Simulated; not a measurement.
Run report: Al$_{8}$In$_{7}$SnSb$_{16}$ (charge +1), geometry relaxation (part 1 of 3)

System: Al$_{8}$In$_{7}$SnSb$_{16}$ (defect cell, 32 atoms in the cell, total charge +1).
Method: DFT PBE, scalar-relativistic, plane waves, PAW, no spin polarisation.

The structure derives from a Materials Project entry. It belongs to a series of runs on one base structure; here: Sn on a In site (c), charge +1, atoms relaxed at the host's cell.

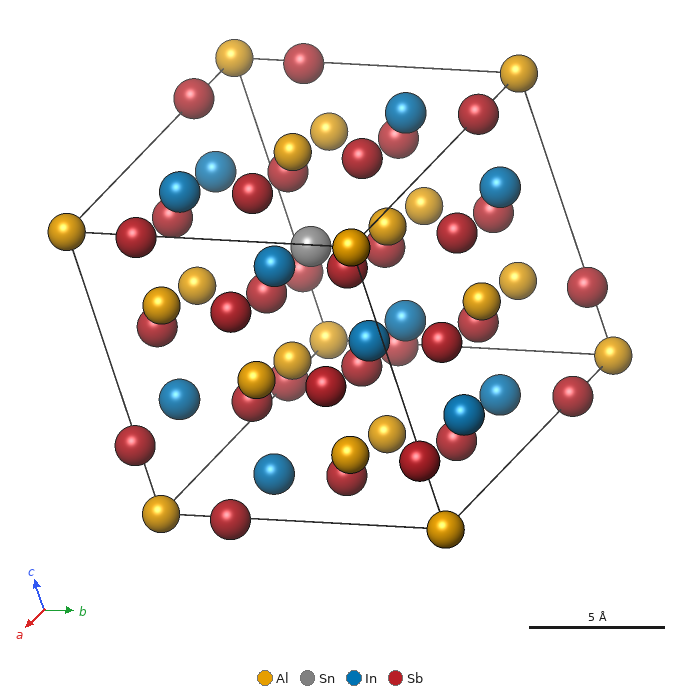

Fig. 1: The structure as given in the input (spheres-only view of the cell of the calculation, seen at an oblique angle). An atom can appear more than once, as a periodic image.

Input file
```yaml
crystal:
  lattice:
    - [0.0, 9.0766373438, 6.4307108723]
    - [9.0766373438, 0.0, -6.4307108723]
    - [-9.0766373438, 0.0, -6.4307108723]
  atoms:
    - { symbol: Al, position: [-0.0010007181, 0.2500891532, 0.7507663745] }
    - { symbol: Al, position: [0.5002808335, 0.9983496647, 0.4995498245] }
    - { symbol: Al, position: [-0.0014357217, 0.5006348543, 0.5003055801] }
    - { symbol: Al, position: [-0.0005054701, -0.0006798808, 0.9982407004] }
    - { symbol: Al, position: [0.5012082965, 0.7517041154, 0.751443411] }
    - { symbol: Al, position: [0.5003139339, 0.2495565734, 0.2480477497] }
    - { symbol: Al, position: [-0.0005189722, 0.7476459291, 0.2493600084] }
    - { symbol: Al, position: [0.5010875365, 0.5011668479, 1.0017304192] }
    - { symbol: Sn, position: [0.2463776109, 0.2471383044, 0.4960034369] }
    - { symbol: In, position: [0.7487435594, -0.0001181673, 0.250127496] }
    - { symbol: In, position: [0.2496527974, 0.4994318131, 0.2490400607] }
    - { symbol: In, position: [0.2500408592, -0.0012539763, 0.7497709237] }
    - { symbol: In, position: [0.7495466835, 0.7497327492, 0.4998267819] }
    - { symbol: In, position: [0.7494822818, 0.2498456728, -0.0003228301] }
    - { symbol: In, position: [0.2494089241, 0.7492610024, -0.0006137179] }
    - { symbol: In, position: [0.7501724339, 0.500485233, 0.7504533362] }
    - { symbol: Sb, position: [0.2496672319, 0.5133381489, 0.5098538011] }
    - { symbol: Sb, position: [0.7505635833, 0.2588768344, 0.2586053954] }
    - { symbol: Sb, position: [0.2498967762, 0.7586326603, 0.2583236103] }
    - { symbol: Sb, position: [0.25219572, 0.2592394642, 0.7650919076] }
    - { symbol: Sb, position: [0.7506090748, 0.0086197221, 0.5091734547] }
    - { symbol: Sb, position: [0.7492516298, 0.5079720856, 0.0082541019] }
    - { symbol: Sb, position: [0.2497567442, 0.008163922, 0.0088068877] }
    - { symbol: Sb, position: [0.7493763526, 0.7582879918, 0.7580912455] }
    - { symbol: Sb, position: [-0.0057064345, 0.9842208443, 0.2365987058] }
    - { symbol: Sb, position: [0.4992862981, 0.7407030081, 0.9908632974] }
    - { symbol: Sb, position: [-0.0007352003, 0.2407452382, 0.9914935211] }
    - { symbol: Sb, position: [-0.0006411419, 0.7415168032, 0.4910395532] }
    - { symbol: Sb, position: [0.5000539881, 0.4910811242, 0.2416882849] }
    - { symbol: Sb, position: [0.5002093827, 0.9916640815, 0.7410655232] }
    - { symbol: Sb, position: [-0.0001902708, 0.490879385, 0.7411319133] }
    - { symbol: Sb, position: [0.5027153005, 0.2404930847, 0.4889732917] }
  host:
    lattice:
      - [4.5383186719, 0.0, 0.0]
      - [0.0, 4.5383186719, 0.0]
      - [0.0, 0.0, 6.4307108723]
    atoms:
      - { symbol: Al, position: [0.0, 0.0, 0.0] }
      - { symbol: In, position: [0.5, 0.5, 0.5] }
      - { symbol: Sb, position: [0.0, 0.5, 0.2323865337] }
      - { symbol: Sb, position: [0.5, 0.0, 0.7676134663] }
total_charge: 1
basis:
  ecutwfc: 420
  xc_grid: 2
kpoints:
  mp_grid: { grid: [2, 2, 2], shift: [0.5, 0.5, 0.5] }
hamiltonian:
  xc: pbe
scf:
  occupations: { method: gaussian, width: 0.02 }
output:
  forces: true
  stress: false
  eigenvalues: true
  charged_corrections:
    defect_position: [0.25, 0.25, 0.5]
    epsilon: [[18.0148, 0.0, 0.0], [0.0, 18.0148, 0.0], [0.0, 0.0, 16.9512]]
  write_density: true
  write_potential: true
  elf: true
  volumetric_format: npy
relax:
  adjacent_minimum: "off"
  f_tol: 0.025
  max_steps: 45
```

Hardware: 4 threads of Intel Xeon (Sapphire Rapids), 32 GiB of memory available, shared host.

Run as:
```bash
dft run input.yaml --threads 4 --pin off --max-ram 10240MiB --backend cpu --events-out ev --progress --plain --runs-dir out
```

The program's output
```
Engine: dft, x86_64-unknown-linux-gnu
Pseudopotentials: kind: paw
Pseudopotential: Al, paw, valence charge 3, recommended cutoff 420 eV (normal), Al.paw
Pseudopotential: Sn, paw, valence charge 14, recommended cutoff 420 eV (normal), Sn.paw
Pseudopotential: In, paw, valence charge 13, recommended cutoff 420 eV (normal), In.paw
Pseudopotential: Sb, paw, valence charge 15, recommended cutoff 420 eV (normal), Sb.paw
Functional definition: PBE
  parameter kappa = 0.804
  parameter beta = 0.06672455060314922
  exchange = pbe_x(kappa = kappa, mu = beta*pi^2/3)
  correlation = pbe_c(beta = beta)
Crystal: 32 atoms, lattice volume = 1059.593 Å³
Basis set: ecut = 420 eV, 20833 PW (Γ), exchange–correlation on 150×150×150 points (8 copies of the dense FFT grid, shifted against one another)
Bands: 221, of which v1, the nominal top of the filled ones, is band 184 counted from 1 (183 counted from 0)
Symmetry: 1 space group operations
Space group: P1 (ITA 1), of the structure as read, at distance tolerance 1.0e-4 Å
k-points: 4 of 8 (time reversal used)
Non-local potential: Al, projectors of the file, l = 0: 2, l = 1: 2, l = 2: 1
Non-local potential: Sn, projectors of the file, l = 0: 2, l = 1: 2, l = 2: 2, l = 3: 2
Non-local potential: In, projectors of the file, l = 0: 2, l = 1: 2, l = 2: 2, l = 3: 2
Non-local potential: Sb, projectors of the file, l = 0: 2, l = 1: 2, l = 2: 2, l = 3: 2
PAW form: soft (Blöchl's): semilocal exchange-correlation on the pseudo side does not see the compensation charge
PAW one-centre angular grid: Al, 110 points (default); XC on 64 Gauss nodes
PAW one-centre angular grid: Sn, 590 points (default); XC on 64 Gauss nodes
PAW one-centre angular grid: In, 590 points (default); XC on 64 Gauss nodes
PAW one-centre angular grid: Sb, 590 points (default); XC on 64 Gauss nodes
Initial density: superposition of atomic densities (neutral atoms scaled as one to the charged cell's electrons: chi_scale 0, normalization atom), corrected by the library's trained network
Initial wavefunctions: pseudopotential atomic-orbital guess
Functional: x = pbe(κ = 0.804, μ = 0.2195149727645171), c = pbe(β = 0.06672455060314922)
SCF iter   1: F=—  HF=-153271.793708 eV  |F-HF|=—  |Δ(HF+E_count)|=         —  Δρ=6.12e-3  dr2=4.50e-1  ethr=1.77e-3  ⟨swp⟩=7.0  Hψ=3626  notcnv=0  defer=31
preconditioner: auto → Resta (q_TF=auto, 2.287 Å⁻¹)  ε∞=3.2  [insulator: Δε(μ)=1.164 eV  Ē_g=10.827 eV  σ=0.020 eV  W_gap=1.00  n_scr=200 (ndim 8)  ℏωp=16.1 eV  f_vac=0.065  D(μ)=0.00/eV (n_scr^D=0)  ε∞_Penn≈3.2]
SCF iter   2: F=—  HF=-153271.616997 eV  |F-HF|=—  |Δ(HF+E_count)|=   1.77e-1  Δρ=1.66e-3  dr2=3.41e-2  ethr=1.22e-4  ⟨swp⟩=3.0  Hψ=2462  notcnv=0  defer=123
SCF iter   3: F=—  HF=-153271.606643 eV  |F-HF|=—  |Δ(HF+E_count)|=   1.04e-2  Δρ=5.49e-4  dr2=3.60e-3  ethr=9.28e-6  ⟨swp⟩=2.0  Hψ=1510  notcnv=0  defer=123
SCF iter   4: F=—  HF=-153271.607007 eV  |F-HF|=—  |Δ(HF+E_count)|=   3.64e-4  Δρ=1.16e-4  dr2=1.67e-4  ethr=9.79e-7  ⟨swp⟩=2.0  Hψ=1497  notcnv=0  defer=123
SCF iter   5: F=—  HF=-153271.607078 eV  |F-HF|=—  |Δ(HF+E_count)|=   7.08e-5  Δρ=3.77e-5  dr2=2.79e-5  ethr=4.54e-8  ⟨swp⟩=2.0  Hψ=1361  notcnv=0  defer=123
SCF iter   6: F=-153271.607099 eV  HF=-153271.607098 eV  |F-HF|=9.88e-7  |Δ(HF+E_count)|=   1.97e-5  Δρ=1.35e-5  dr2=3.72e-6  ethr=4.25e-9  ⟨swp⟩=19.2  Hψ=8977  notcnv=0
SCF 1 converged in 6 iterations: F = -153271.607099 eV  dr2 = 3.72e-6
  greatest PAW one-centre occupation: 0.995 electrons in one spin orbital (limit 2), on the Sb atom at site 24 (counted from 0), in its partial waves of l = 2
relax step   1: F+E_penalty+E_count = -153271.60709885 eV  Δ(F+E_penalty+E_count) = +0.000e0 eV  max|allowed force component| = 3.115e-1 eV/Å  Δτ_max = 0.0000 Å  (6 SCF iters, dr2 threshold 1.56e-5 eV, accepted)
Initial density: handed on by an earlier stage of this run
Initial wavefunctions: those handed on with the density
iter 1 solved again at ethr=2.31e-5 eV; its pass at ethr=3.10e-3 eV (dr2=8.51e-2 eV) is discarded
SCF iter   1: F=—  HF=-153271.609221 eV  |F-HF|=—  |Δ(HF+E_count)|=         —  Δρ=3.33e-3  dr2=8.88e-2  ethr=2.31e-5  ⟨swp⟩=2.0  Hψ=2792  notcnv=0  defer=123
preconditioner: auto → Resta (q_TF=auto, 2.287 Å⁻¹)  ε∞=3.2  [insulator: Δε(μ)=1.275 eV  Ē_g=10.710 eV  σ=0.020 eV  W_gap=1.00  n_scr=200 (ndim 8)  ℏωp=16.1 eV  f_vac=0.061  D(μ)=0.00/eV (n_scr^D=0)  ε∞_Penn≈3.2]
SCF iter   2: F=—  HF=-153271.594130 eV  |F-HF|=—  |Δ(HF+E_count)|=   1.51e-2  Δρ=1.56e-3  dr2=1.54e-2  ethr=2.31e-5  ⟨swp⟩=3.0  Hψ=1531  notcnv=0  defer=123
SCF iter   3: F=—  HF=-153271.594312 eV  |F-HF|=—  |Δ(HF+E_count)|=   1.82e-4  Δρ=4.28e-4  dr2=1.66e-3  ethr=4.19e-6  ⟨swp⟩=2.0  Hψ=1060  notcnv=0  defer=123
SCF iter   4: F=—  HF=-153271.594934 eV  |F-HF|=—  |Δ(HF+E_count)|=   6.21e-4  Δρ=6.48e-5  dr2=8.99e-5  ethr=4.51e-7  ⟨swp⟩=2.0  Hψ=1177  notcnv=0  defer=123
SCF iter   5: F=—  HF=-153271.594948 eV  |F-HF|=—  |Δ(HF+E_count)|=   1.46e-5  Δρ=2.57e-5  dr2=7.36e-6  ethr=2.44e-8  ⟨swp⟩=2.0  Hψ=1177  notcnv=0  defer=123
SCF iter   6: F=-153271.594958 eV  HF=-153271.594957 eV  |F-HF|=3.93e-7  |Δ(HF+E_count)|=   8.95e-6  Δρ=6.07e-6  dr2=9.35e-7  ethr=1.65e-9  ⟨swp⟩=18.8  Hψ=8157  notcnv=0
SCF 2 converged in 6 iterations: F = -153271.594958 eV  dr2 = 9.35e-7
  greatest PAW one-centre occupation: 0.995 electrons in one spin orbital (limit 2), on the Sb atom at site 19 (counted from 0), in its partial waves of l = 2
relax step   2: F+E_penalty+E_count = -153271.59495756 eV  Δ(F+E_penalty+E_count) = +1.214e-2 eV  max|allowed force component| = 5.063e-1 eV/Å  Δτ_max = 0.1080 Å  (6 SCF iters, dr2 threshold 6.07e-6 eV, rejected (line search))
SCF iter   1: F=—  HF=-153271.658811 eV  |F-HF|=—  |Δ(HF+E_count)|=         —  Δρ=1.83e-3  dr2=2.59e-2  ethr=7.14e-5  ⟨swp⟩=5.0  Hψ=2217  notcnv=0  defer=123
preconditioner: auto → Resta (q_TF=auto, 2.287 Å⁻¹)  ε∞=3.2  [insulator: Δε(μ)=1.199 eV  Ē_g=10.716 eV  σ=0.020 eV  W_gap=1.00  n_scr=200 (ndim 8)  ℏωp=16.1 eV  f_vac=0.061  D(μ)=0.00/eV (n_scr^D=0)  ε∞_Penn≈3.2]
SCF iter   2: F=—  HF=-153271.654167 eV  |F-HF|=—  |Δ(HF+E_count)|=   4.64e-3  Δρ=8.55e-4  dr2=4.59e-3  ethr=7.05e-6  ⟨swp⟩=2.0  Hψ=1780  notcnv=0  defer=123
SCF iter   3: F=—  HF=-153271.654138 eV  |F-HF|=—  |Δ(HF+E_count)|=   2.86e-5  Δρ=2.29e-4  dr2=4.65e-4  ethr=1.25e-6  ⟨swp⟩=2.0  Hψ=1014  notcnv=0  defer=123
SCF iter   4: F=—  HF=-153271.654213 eV  |F-HF|=—  |Δ(HF+E_count)|=   7.48e-5  Δρ=3.44e-5  dr2=2.58e-5  ethr=1.26e-7  ⟨swp⟩=2.0  Hψ=1177  notcnv=0  defer=123
SCF iter   5: F=—  HF=-153271.654615 eV  |F-HF|=—  |Δ(HF+E_count)|=   4.02e-4  Δρ=1.41e-5  dr2=2.27e-6  ethr=7.00e-9  ⟨swp⟩=2.0  Hψ=1177  notcnv=0  defer=123
SCF iter   6: F=—  HF=-153271.654618 eV  |F-HF|=—  |Δ(HF+E_count)|=   2.59e-6  Δρ=3.40e-6  dr2=2.88e-7  ethr=6.18e-10  ⟨swp⟩=2.0  Hψ=1497  notcnv=0  defer=123
SCF iter   7: F=-153271.654618 eV  HF=-153271.654618 eV  |F-HF|=2.05e-8  |Δ(HF+E_count)|=   2.38e-7  Δρ=1.33e-6  dr2=7.45e-8  ethr=2.72e-11  ⟨swp⟩=17.2  Hψ=6690  notcnv=0
SCF 3 converged in 7 iterations: F = -153271.654618 eV  dr2 = 7.45e-8
relax step   3: F+E_penalty+E_count = -153271.65461809 eV  Δ(F+E_penalty+E_count) = -4.752e-2 eV  max|allowed force component| = 1.149e-2 eV/Å  Δτ_max = 0.0482 Å  (7 SCF iters, accepted)
```

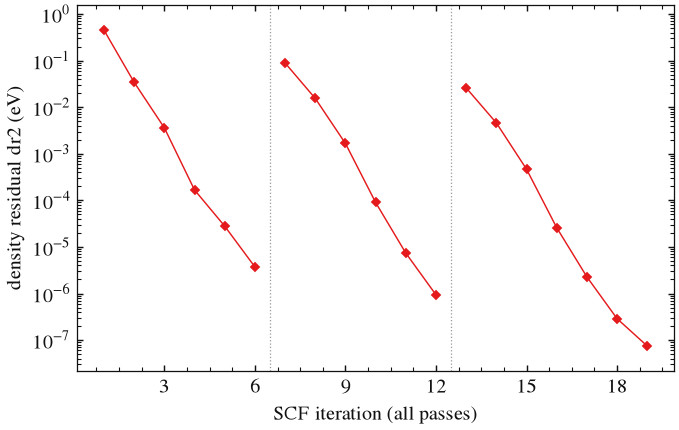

Fig. 2: Convergence of the self-consistent field: density residual dr2 against the SCF iteration. The dotted lines part the SCF passes of the relaxation: geometry steps, rejected trials and re-solves on a re-selected basis. The passes take 6, 6 and 7 iterations.

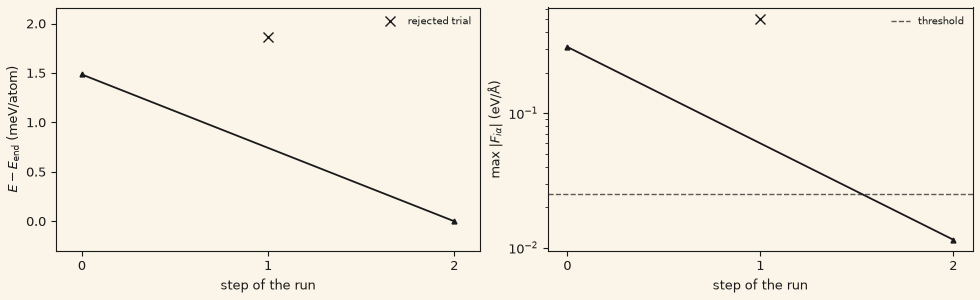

Fig. 3: Progress of the relaxation, step by step (the first geometry is step 0 here and step 1 in the log).

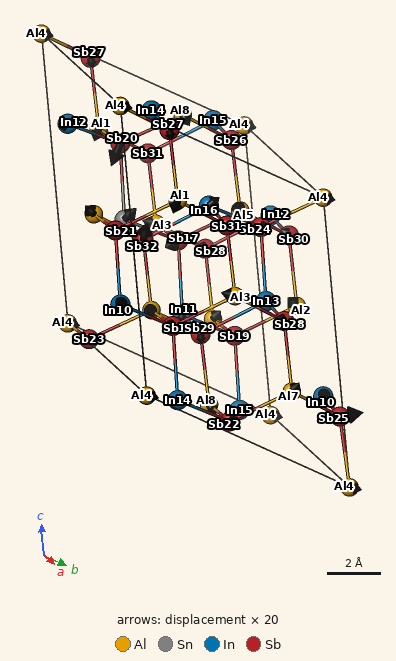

Fig. 4: The starting structure with the displacements as black arrows, magnified 20 times (ball-and-stick view of the cell of the calculation, seen slightly off an axis). The largest moves, 0.048 Å, are those of Sb20 and Sb25. By element the largest moves are Sb 0.048 Å, Sn 0.035 Å, Al 0.029 Å, In 0.027 Å. The cell doesn't change. Distances before and after: Sn9–Sb20 2.929 → 2.866 Å, Al7–Sb25 2.700 → 2.739 Å, Sn9–Sb17 2.901 → 2.865 Å, Al3–Sb17 2.713 → 2.740 Å. Over 2 geometry steps the energy falls by 1.5 meV per atom. Largest force component: 0.31 eV/Å at the start, 0.011 eV/Å at the end. The line search rejected the trial step at point 1 (counted from 0) and went back. (Atoms are counted from 1 in the order of the input.)

```
SCF converged after 7 iterations
Free energy (F): -153271.654618 eV
Harris-Foulkes:  -153271.654618 eV  (|F-HF|=2.05e-8)
Internal energy: -153271.654618 eV  (E = F + TS)
E sigma→0 (E₀):  -153271.654618 eV
Fermi energy:    6.439627 eV
--- Per-component energies (eV) ---
  E_band       = -3997.633706
  E_kinetic    = 5358.428441
  E_local      = -42615.868074  (includes V_loc(G=0)·N_el)
  E_nonlocal   = 8428.664665
  E_hartree    = 18913.797210
  E_xc         = -4398.791375
  E_vxc        = -2532.256886  (∫ρ·V_xc dr)
  E_paw        = -110188.844947  (= ΣΔE_a)
  E_vpaw       = -10464.196078  (= ΣTr[D̂ρ^β])
  E_aug_tail   = 0.000138  (compensation charges beyond the density's cutoff)
  E_ewald      = -28769.040676
  E_smearing   = -0.000000  (= −TS)
  E_closure    = -0.000000  (closes the sum)
  E_deformation_potential = 11.777019  (in the stress; not in F)
  Σ components = -153271.654618   (vs F -153271.654618, Δ=0.00e0)
```

The PBE relaxation behind this (32 atoms in its input) took 93 s of wall time on 4 threads of Intel Xeon Platinum 8488C (Sapphire Rapids). The machine was shared, and the program was a development build.
